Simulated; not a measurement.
# V_Rh in MgRh2O4 (Fd-3m), charge −1

How does the lattice of MgRh2O4 (Fd-3m) respond to V_Rh at charge −1, and which states lie at the filling edge? The model is a cell of 56 host atoms with 1 Rh taken out.

Main program and level: unnamed code; plane-wave PAW DFT, PBEsol; relaxation and single points of a defect supercell at fixed charge in a uniform background.

### Step 1. Starting point

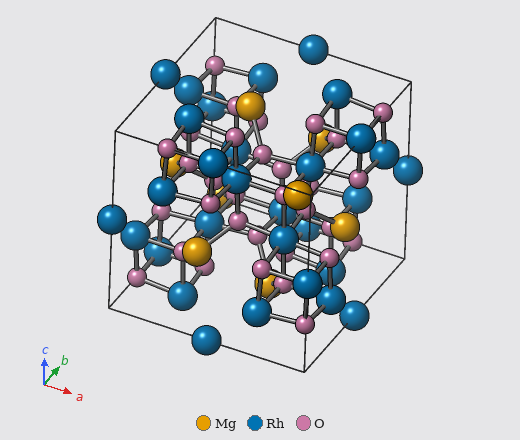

The cell as given, from a free direction (magnesium orange, rhodium blue, oxygen pink). Bonds to atoms that aren't drawn are left out. Some periodic images of atoms are drawn too.

The cell holds 55 atoms: 8 Mg, 15 Rh and 32 O. Its edges and angles: a = 8.527 Å, b = 8.527 Å, c = 8.527 Å, α = 90.0°, β = 90.0°, γ = 90.0°. It derives from MgRh2O4 (space group Fd-3m). Nearest the centre at fractional (0.375, 0.125, 0.375): O41 at 2.04 Å, O44 at 2.04 Å, O54 at 2.04 Å, O36 at 2.04 Å, O28 at 2.04 Å, O32 at 2.04 Å, Rh10 at 3.01 Å, Rh16 at 3.01 Å. The cell carries charge −1.

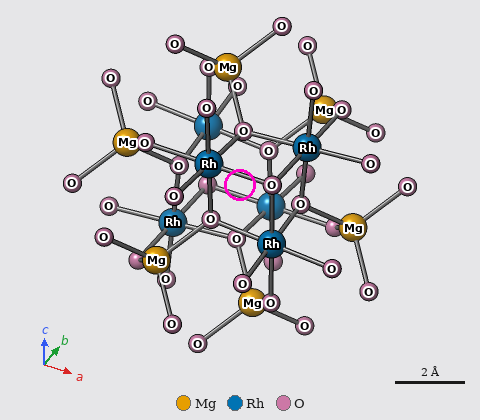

The atoms within 5 Å of the centre. A ring marks the centre wherever it is empty.

Screening for the image-charge correction: ε∞ = 7.23, ε0 = 10.77, computed on the host (DFPT, PBEsol).

The cell's shortest repeat is 8.5 Å.

### Step 2. Relaxing the atoms, PBEsol

Random displacements of about 0.05 Å break the site symmetry at the start, so that the relaxation can reach a distorted minimum if there is one. Forces are taken at the zone centre alone. The cell holds 1 electron more than the neutral one, with a uniform background that keeps it neutral on the whole.

qm1.relax/input.yaml

```yaml
crystal:
  lattice:
    - [8.52662362, 0.0, 0.0]
    - [0.0, 8.52662362, 0.0]
    - [0.0, 0.0, 8.52662362]
  atoms:
    - { symbol: Mg, position: [0.25, 0.25, 0.75] }
    - { symbol: Mg, position: [0.25, 0.75, 0.25] }
    - { symbol: Mg, position: [0.75, 0.25, 0.25] }
    - { symbol: Mg, position: [0.75, 0.75, 0.75] }
    - { symbol: Mg, position: [0.0, 0.0, 0.5] }
    - { symbol: Mg, position: [0.0, 0.5, 0.0] }
    - { symbol: Mg, position: [0.5, 0.0, 0.0] }
    - { symbol: Mg, position: [0.5, 0.5, 0.5] }
    - { symbol: Rh, position: [0.375, 0.375, 0.125] }
    - { symbol: Rh, position: [0.375, 0.875, 0.625] }
    - { symbol: Rh, position: [0.875, 0.375, 0.625] }
    - { symbol: Rh, position: [0.875, 0.875, 0.125] }
    - { symbol: Rh, position: [0.375, 0.625, 0.875] }
    - { symbol: Rh, position: [0.875, 0.125, 0.875] }
    - { symbol: Rh, position: [0.875, 0.625, 0.375] }
    - { symbol: Rh, position: [0.125, 0.375, 0.375] }
    - { symbol: Rh, position: [0.125, 0.875, 0.875] }
    - { symbol: Rh, position: [0.625, 0.375, 0.875] }
    - { symbol: Rh, position: [0.625, 0.875, 0.375] }
    - { symbol: Rh, position: [0.125, 0.125, 0.125] }
    - { symbol: Rh, position: [0.125, 0.625, 0.625] }
    - { symbol: Rh, position: [0.625, 0.125, 0.625] }
    - { symbol: Rh, position: [0.625, 0.625, 0.125] }
    - { symbol: O, position: [0.11403531, 0.38596469, 0.61403531] }
    - { symbol: O, position: [0.11403531, 0.88596469, 0.11403531] }
    - { symbol: O, position: [0.61403531, 0.38596469, 0.11403531] }
    - { symbol: O, position: [0.61403531, 0.88596469, 0.61403531] }
    - { symbol: O, position: [0.13596469, 0.13596469, 0.36403531] }
    - { symbol: O, position: [0.13596469, 0.63596469, 0.86403531] }
    - { symbol: O, position: [0.63596469, 0.13596469, 0.86403531] }
    - { symbol: O, position: [0.63596469, 0.63596469, 0.36403531] }
    - { symbol: O, position: [0.36403531, 0.36403531, 0.36403531] }
    - { symbol: O, position: [0.36403531, 0.86403531, 0.86403531] }
    - { symbol: O, position: [0.86403531, 0.36403531, 0.86403531] }
    - { symbol: O, position: [0.86403531, 0.86403531, 0.36403531] }
    - { symbol: O, position: [0.36403531, 0.13596469, 0.13596469] }
    - { symbol: O, position: [0.36403531, 0.63596469, 0.63596469] }
    - { symbol: O, position: [0.86403531, 0.13596469, 0.63596469] }
    - { symbol: O, position: [0.86403531, 0.63596469, 0.13596469] }
    - { symbol: O, position: [0.38596469, 0.38596469, 0.88596469] }
    - { symbol: O, position: [0.38596469, 0.88596469, 0.38596469] }
    - { symbol: O, position: [0.88596469, 0.38596469, 0.38596469] }
    - { symbol: O, position: [0.88596469, 0.88596469, 0.88596469] }
    - { symbol: O, position: [0.38596469, 0.11403531, 0.61403531] }
    - { symbol: O, position: [0.38596469, 0.61403531, 0.11403531] }
    - { symbol: O, position: [0.88596469, 0.11403531, 0.11403531] }
    - { symbol: O, position: [0.88596469, 0.61403531, 0.61403531] }
    - { symbol: O, position: [0.13596469, 0.36403531, 0.13596469] }
    - { symbol: O, position: [0.13596469, 0.86403531, 0.63596469] }
    - { symbol: O, position: [0.63596469, 0.36403531, 0.63596469] }
    - { symbol: O, position: [0.63596469, 0.86403531, 0.13596469] }
    - { symbol: O, position: [0.11403531, 0.11403531, 0.88596469] }
    - { symbol: O, position: [0.11403531, 0.61403531, 0.38596469] }
    - { symbol: O, position: [0.61403531, 0.11403531, 0.38596469] }
    - { symbol: O, position: [0.61403531, 0.61403531, 0.88596469] }
  host:
    repeats: [1, 1, 1]
    atoms:
      - { symbol: Mg, position: [0.25, 0.25, 0.75] }
      - { symbol: Mg, position: [0.25, 0.75, 0.25] }
      # ... 54 more atoms of the perfect host
total_charge: -1
basis:
  ecutwfc: 420
  xc_grid: 2
hamiltonian:
  xc: pbesol
kpoints:
  mp_grid: { grid: [1, 1, 1] }
scf:
  occupations: { method: fixed }
  max_iter: 60
output:
  forces: true
  charged_corrections:
    epsilon: 7.23
    static_epsilon: 10.77
    defect_position: [0.375, 0.125, 0.375]
relax:
  f_tol: 0.02
  max_steps: 80
  random_displacement: { amplitude: 0.05, seed: 7327 }
checkpoint:
  write: "../qm1.relax.run"
  compress: false
  write_wavefunctions: true
  write_every: 100000
```

Launch:

```
$ dft run input.yaml --threads 4 --pin off --max-ram 6594MiB --backend cpu --events-out ev --progress --plain --runs-dir out
```

Numbers of over 12 decimals in the logs are rounded to 6 here.

The program printed:

```text
[... repeated set-up lines and file paths are left out, and long positions are rounded to six places ...]
Engine: dft, aarch64-unknown-linux-gnu
Pseudopotentials: kind: paw
Pseudopotential: Mg, paw, valence charge 10, recommended cutoff 420 eV (normal), Mg.paw
Pseudopotential: Rh, paw, valence charge 17, recommended cutoff 420 eV (normal), Rh.paw
Pseudopotential: O, paw, valence charge 6, recommended cutoff 420 eV (normal), O.paw
Functional definition: PBEsol
  exchange = pbesol_x
  correlation = pbesol_c
Crystal: 55 atoms, lattice volume = 619.914 Å³
Basis set: ecut = 420 eV, 12149 PW (Γ), exchange–correlation on 120×120×120 points (8 copies of the dense FFT grid, shifted against one another)
Bands: 319, of which v1, the nominal top of the filled ones, is band 264 counted from 1 (263 counted from 0)
Symmetry: 1 space group operations
k-points: 1
Non-local potential: Mg, projectors of the file, l = 0: 3, l = 1: 2, l = 2: 1
Non-local potential: Rh, projectors of the file, l = 0: 3, l = 1: 2, l = 2: 2, l = 3: 1
Non-local potential: O, projectors of the file, l = 0: 2, l = 1: 2, l = 2: 1
PAW form: soft (Blöchl's): semilocal exchange-correlation on the pseudo side does not see the compensation charge
PAW frozen core: Mg, regenerated for the run's functional, and the local potential with it (the file was generated under x = pbe(κ = 0.804, μ = 0.219515), c = pbe(β = 0.066725))
PAW frozen core: Rh, regenerated for the run's functional, and the local potential with it (the file was generated under x = pbe(κ = 0.804, μ = 0.219515), c = pbe(β = 0.066725))
PAW frozen core: O, regenerated for the run's functional, and the local potential with it (the file was generated under x = pbe(κ = 0.804, μ = 0.219515), c = pbe(β = 0.066725))
PAW one-centre angular grid: Mg, 110 points (default); XC on 64 Gauss nodes
PAW one-centre angular grid: Rh, 590 points (default); XC on 64 Gauss nodes
PAW one-centre angular grid: O, 110 points (default); XC on 64 Gauss nodes
Initial density: superposition of atomic densities (neutral atoms scaled as one to the charged cell's electrons: chi_scale 0, normalization atom), corrected by the library's trained network
Initial wavefunctions: pseudopotential atomic-orbital guess
Functional: x = pbesol(κ = 0.804, μ = 0.123457), c = pbesol(β = 0.046)
SCF iter   1: F=—  HF=-128298.685642 eV  |F-HF|=—  |Δ(HF+E_count)|=         —  Δρ=1.76e-2  dr2=1.20e0  ethr=1.77e-3  ⟨swp⟩=5.0  Hψ=936  notcnv=0  defer=52
preconditioner: auto → Resta (q_TF=auto, 2.656 Å⁻¹)  ε∞=7.8  [insulator: Δε(μ)=0.416 eV  Ē_g=10.583 eV  n_scr=178 (ndim 8)  ℏωp=27.7 eV  f_vac=0.080  ε∞_Penn≈7.8]
SCF iter   2: F=—  HF=-128298.350563 eV  |F-HF|=—  |Δ(HF+E_count)|=   3.35e-1  Δρ=7.06e-3  dr2=2.48e-1  ethr=2.28e-4  ⟨swp⟩=2.0  Hψ=500  notcnv=0  defer=53
SCF iter   3: F=—  HF=-128298.322637 eV  |F-HF|=—  |Δ(HF+E_count)|=   2.79e-2  Δρ=5.61e-3  dr2=2.89e-1  ethr=4.71e-5  ⟨swp⟩=2.0  Hψ=417  notcnv=0  defer=53
SCF iter   4: F=—  HF=-128298.304853 eV  |F-HF|=—  |Δ(HF+E_count)|=   1.78e-2  Δρ=2.77e-3  dr2=6.53e-2  ethr=4.71e-5  ⟨swp⟩=2.0  Hψ=335  notcnv=0  defer=53
SCF iter   5: F=—  HF=-128298.301554 eV  |F-HF|=—  |Δ(HF+E_count)|=   3.30e-3  Δρ=1.11e-3  dr2=8.04e-3  ethr=1.24e-5  ⟨swp⟩=2.0  Hψ=402  notcnv=0  defer=53
SCF iter   6: F=—  HF=-128298.301248 eV  |F-HF|=—  |Δ(HF+E_count)|=   3.06e-4  Δρ=1.23e-3  dr2=1.33e-2  ethr=1.52e-6  ⟨swp⟩=2.0  Hψ=463  notcnv=0  defer=53
SCF iter   7: F=—  HF=-128298.300478 eV  |F-HF|=—  |Δ(HF+E_count)|=   7.70e-4  Δρ=3.18e-4  dr2=8.13e-4  ethr=1.52e-6  ⟨swp⟩=2.0  Hψ=387  notcnv=0  defer=53
SCF iter   8: F=—  HF=-128298.300530 eV  |F-HF|=—  |Δ(HF+E_count)|=   5.13e-5  Δρ=2.26e-4  dr2=4.54e-4  ethr=1.54e-7  ⟨swp⟩=2.0  Hψ=414  notcnv=0  defer=53
SCF iter   9: F=—  HF=-128298.300557 eV  |F-HF|=—  |Δ(HF+E_count)|=   2.79e-5  Δρ=1.40e-4  dr2=1.70e-4  ethr=8.60e-8  ⟨swp⟩=2.0  Hψ=416  notcnv=0  defer=53
SCF iter  10: F=—  HF=-128298.300552 eV  |F-HF|=—  |Δ(HF+E_count)|=   5.09e-6  Δρ=6.55e-5  dr2=3.55e-5  ethr=3.23e-8  ⟨swp⟩=2.0  Hψ=401  notcnv=0  defer=53
SCF iter  11: F=—  HF=-128298.300557 eV  |F-HF|=—  |Δ(HF+E_count)|=   4.29e-6  Δρ=3.78e-5  dr2=1.35e-5  ethr=6.72e-9  ⟨swp⟩=2.0  Hψ=408  notcnv=0  defer=53
SCF iter  12: F=-128298.300557 eV  HF=-128298.300557 eV  |F-HF|=2.01e-7  |Δ(HF+E_count)|=   1.97e-7  Δρ=1.55e-5  dr2=1.88e-6  ethr=1.89e-9  ⟨swp⟩=3.0  Hψ=786  notcnv=0
SCF 1 converged in 12 iterations: F = -128298.300557 eV  dr2 = 1.88e-6
  greatest PAW one-centre occupation: 1.000 electrons in one spin orbital (limit 2), on the Mg atom at site 4 (counted from 0), in its partial waves of l = 0
relax step   1: F+E_penalty+E_count = -128298.30055664 eV  Δ(F+E_penalty+E_count) = +0.000e0 eV  max|allowed force component| = 3.786e0 eV/Å  Δτ_max = 0.0000 Å  (12 SCF iters, dr2 threshold 1.00e-5 eV, accepted)
[... the SCF cycles and remarks between the steps are left out from here to the last step ...]
relax step   2: F+E_penalty+E_count = -128301.21490445 eV  Δ(F+E_penalty+E_count) = -2.914e0 eV  max|allowed force component| = 8.395e-1 eV/Å  Δτ_max = 0.1950 Å  (10 SCF iters, dr2 threshold 1.00e-4 eV, accepted)
relax step   3: F+E_penalty+E_count = -128301.75031871 eV  Δ(F+E_penalty+E_count) = -5.354e-1 eV  max|allowed force component| = 1.315e-1 eV/Å  Δτ_max = 0.1166 Å  (9 SCF iters, dr2 threshold 4.40e-5 eV, accepted)
relax step   4: F+E_penalty+E_count = -128301.76008852 eV  Δ(F+E_penalty+E_count) = -9.770e-3 eV  max|allowed force component| = 1.695e-2 eV/Å  Δτ_max = 0.0135 Å  (9 SCF iters, dr2 threshold 1.08e-6 eV, accepted)
iter 1 solved again at ethr=1.83e-10 eV; its pass at ethr=3.10e-3 eV (dr2=9.68e-7 eV) is discarded
SCF iter   1: F=—  HF=-128301.760957 eV  |F-HF|=—  |Δ(HF+E_count)|=         —  Δρ=1.45e-5  dr2=9.85e-7  ethr=1.83e-10  ⟨swp⟩=1.0  Hψ=822  notcnv=0  defer=48
SCF iter   2: F=—  HF=-128301.760089 eV  |F-HF|=—  |Δ(HF+E_count)|=   8.68e-4  Δρ=9.90e-6  dr2=6.66e-7  ethr=1.83e-10  ⟨swp⟩=3.0  Hψ=547  notcnv=0  defer=48
SCF iter   3: F=—  HF=-128301.760089 eV  |F-HF|=—  |Δ(HF+E_count)|=   5.16e-8  Δρ=4.35e-6  dr2=1.05e-7  ethr=1.26e-10  ⟨swp⟩=2.0  Hψ=414  notcnv=0  defer=48
SCF iter   4: F=-128301.760089 eV  HF=-128301.760089 eV  |F-HF|=1.12e-8  |Δ(HF+E_count)|=   2.52e-8  Δρ=2.66e-6  dr2=6.33e-8  ethr=1.89e-11  ⟨swp⟩=3.0  Hψ=836  notcnv=0
SCF 5 converged in 4 iterations: F = -128301.760089 eV  dr2 = 6.33e-8
relax step   5: F+E_penalty+E_count = -128301.76008896 eV  Δ(F+E_penalty+E_count) = -4.366e-7 eV  max|allowed force component| = 1.683e-2 eV/Å  Δτ_max = 0.0000 Å  (4 SCF iters, accepted)
NSCF: frozen V_eff on 1 k-points
the band table was solved once a step of the walk had ended and its energy, with any forces and stress, was formed, with the checks that follow a solve (1222 applications of the Hamiltonian). They found nothing against the state; [...]
SCF converged after 4 iterations
Free energy (F): -128301.760089 eV
Harris-Foulkes:  -128301.760089 eV  (|F-HF|=1.12e-8)
Internal energy: -128301.760089 eV  (E = F + TS)
E sigma→0 (E₀):  -128301.760089 eV
Fermi energy:    11.646358 eV
--- Per-component energies (eV) ---
  E_band       = -5938.097684
  E_kinetic    = 14810.555927
  E_local      = -59371.345046  (includes V_loc(G=0)·N_el)
  E_nonlocal   = 7690.165900
  E_hartree    = 21904.025931
  E_xc         = -5859.124263
  E_vxc        = -7445.053579  (∫ρ·V_xc dr)
  E_paw        = -59986.398248  (= ΣΔE_a)
  E_vpaw       = -5430.559170  (= ΣTr[D̂ρ^β])
  E_aug_tail   = 0.095667  (compensation charges beyond the density's cutoff)
  E_ewald      = -47495.479064
  E_core_change = 5.743107  (= ΣΔE_core)
  E_smearing   = -0.000000  (= −TS)
  E_closure    = -0.000000  (closes the sum)
  E_deformation_potential = -18.072507  (in the stress; not in F)
  Σ components = -128301.760089   (vs F -128301.760089, Δ=0.00e0)
--- Forces (eV/Å), atoms counted from 1 ---
  atom   1  Mg    -0.00438840     0.00317925    -0.00758342
  atom   2  Mg    -0.00496912     0.00329513    -0.00584253
  [... 7 atoms left out ...]
  atom  10  Rh    -0.00942374     0.00421100    -0.00944587
  [... 5 atoms left out ...]
  atom  16  Rh     0.00962700    -0.01071812     0.00961426
  [... 2 atoms left out ...]
  atom  19  Rh    -0.00936311     0.01496658    -0.01636723
  atom  20  Rh     0.01683348    -0.01580510     0.01194705
  [... 7 atoms left out ...]
  atom  28  O      0.00439435     0.00578577    -0.00891005
  [... 3 atoms left out ...]
  atom  32  O     -0.00534340    -0.00544186    -0.00786991
  [... 3 atoms left out ...]
  atom  36  O     -0.00984310     0.00799505     0.00746372
  [... 4 atoms left out ...]
  atom  41  O      0.00626900     0.00725151     0.00560827
  [... 2 atoms left out ...]
  atom  44  O      0.00718385    -0.00557551    -0.00667763
  [... 9 atoms left out ...]
  atom  54  O     -0.00916034    -0.00953361     0.01009632
  [... 1 atom left out ...]
  max |Σ_I F_I| component: 2.86e-5 eV/Å
--- Charged-cell corrections in eV (Makov–Payne, q = -1.000 e, ε = 10.770) ---
  F (periodic)     = -128301.760089  (uncorrected; the corrections below are reported, never added to it)
  E_corr1          = +0.222451  (monopole, q²α_M/2εL)
  F Makov-Payne    = -128301.537638  (F + E_corr1; no measured alignment; for a localised charge, not one spread in a band: unchecked)
  no potential alignment in this run, which stands beside a crystal: run the host's input off dft write-host-input, and read the two finished runs by dft place-levels (neither reads a slab, a wire or a sheet, whose cell leaves a vacuum)
--- Band table (eV) ---
  k-point 0: bands = ["-67.2841", "-67.2839", "-67.2763", "-67.2761", [... 311 left out ...] "19.6948", "19.6949", "19.7797", "19.7799"]
--- Relaxed structure (5 steps of the walk, 5 accepted, 0 SCFs on fresh bases) ---
  F+E_penalty+E_count = -128301.76008896 eV   max|allowed force component| = 1.683e-2 eV/Å
  atoms:
    - { symbol: Mg, position: [0.253073, 0.246472, 0.752984] }
    - { symbol: Mg, position: [0.253089, 0.748000, 0.254493] }
    [... 7 atoms left out ...]
    - { symbol: Rh, position: [0.374397, 0.877360, 0.623588] }
    [... 5 atoms left out ...]
    - { symbol: Rh, position: [0.127091, 0.372442, 0.376241] }
    [... 2 atoms left out ...]
    - { symbol: Rh, position: [0.622181, 0.877313, 0.375836] }
    - { symbol: Rh, position: [0.127027, 0.124705, 0.128457] }
    [... 7 atoms left out ...]
    - { symbol: O, position: [0.111720, 0.143658, 0.357272] }
    [... 3 atoms left out ...]
    - { symbol: O, position: [0.355870, 0.387795, 0.357278] }
    [... 3 atoms left out ...]
    - { symbol: O, position: [0.355843, 0.143673, 0.113119] }
    [... 4 atoms left out ...]
    - { symbol: O, position: [0.393394, 0.861970, 0.394811] }
    [... 2 atoms left out ...]
    - { symbol: O, position: [0.393374, 0.106134, 0.638984] }
    [... 9 atoms left out ...]
    - { symbol: O, position: [0.637524, 0.106126, 0.394780] }
    [... 1 atom left out ...]
```

Run time: 20 s. Hardware: 4 threads of Arm Neoverse V2, shared host; peak memory 0.94 GiB.

Relaxation path:

```tsv
step	energy less that of the first step (eV)	largest force component (eV/Å)
1	0.0000	3.7864
2	-2.9143	0.8395
3	-3.4498	0.1315
4	-3.4595	0.0170
5	-3.4595	0.0168
```

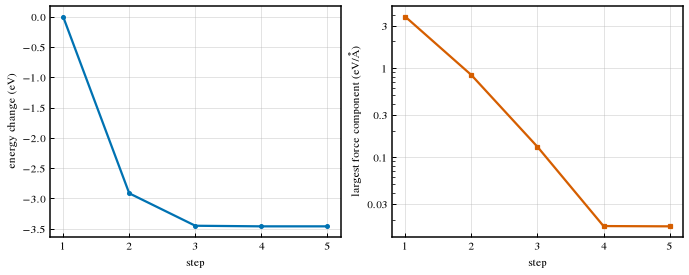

Energy and largest force along the relaxation.

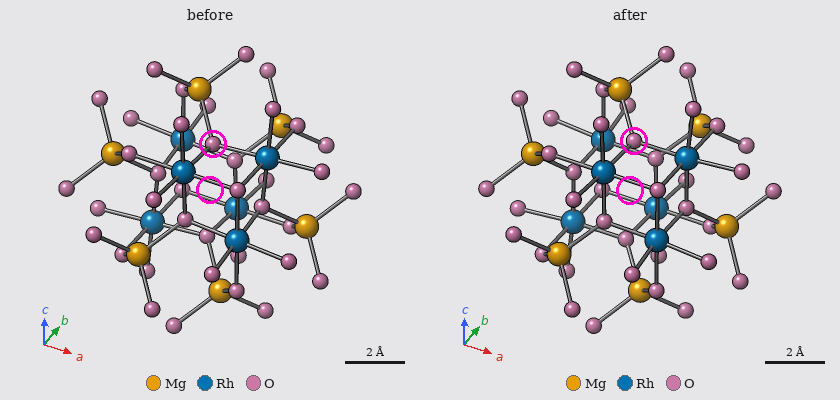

Before and after: the atoms that start within 5 Å of the centre. O44, which moves most, is ringed if it is among them. A ring with no atom in it marks the empty centre.

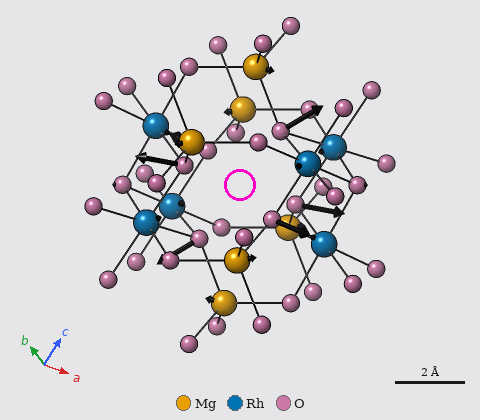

Displacements in the relaxation from the typed sites near the centre, exaggerated, the mean shift taken out; the longest in the cell stands for 0.22 Å. A ring marks the centre wherever it is empty.

The atoms that moved most (Å, from the sites as typed, ahead of the random displacement, the mean shift of all atoms taken out):

```tsv
atom	dx	dy	dz	length
O44	0.066	-0.066	0.204	0.225
O41	0.067	-0.204	0.067	0.224
O36	-0.067	0.067	-0.204	0.224
O28	-0.204	0.067	-0.066	0.224
O32	-0.066	0.204	-0.066	0.224
O54	0.203	-0.066	0.066	0.224
Mg3	0.016	-0.030	0.030	0.045
Mg7	-0.030	0.030	-0.016	0.045
```

The largest force component ends at 0.0168 eV/Å, within the tolerance of 0.02 eV/Å. The energy fell by 3.46 eV, counted from the randomly displaced start.

The atoms nearest to the centre after the run:

```tsv
atom	distance (Å)
O36	2.245
O54	2.251
O32	2.252
O41	2.255
O28	2.256
O44	2.262
Rh9	2.978
Rh20	2.982
Rh19	2.984
Rh16	2.987
Rh22	2.989
Rh10	2.992
```

[end of part 1 of 2]

[Logs are printed without paths, hosts, clocks, repeated set-up lines and the standing remarks that a program may print on its own settings, such as how far it seeks lower states.]

[Hosts, paths, dates, database ids (printed as entryN), source tags and the programs' standing remarks are cut or masked in the printed files.]

[A defect's name tells the site on which it was built; relaxed atoms can leave that site.]

[For some hosts the program warned that the k-mesh of the response run may be too coarse for force constants and the static dielectric constant; such warnings are not shown here.]
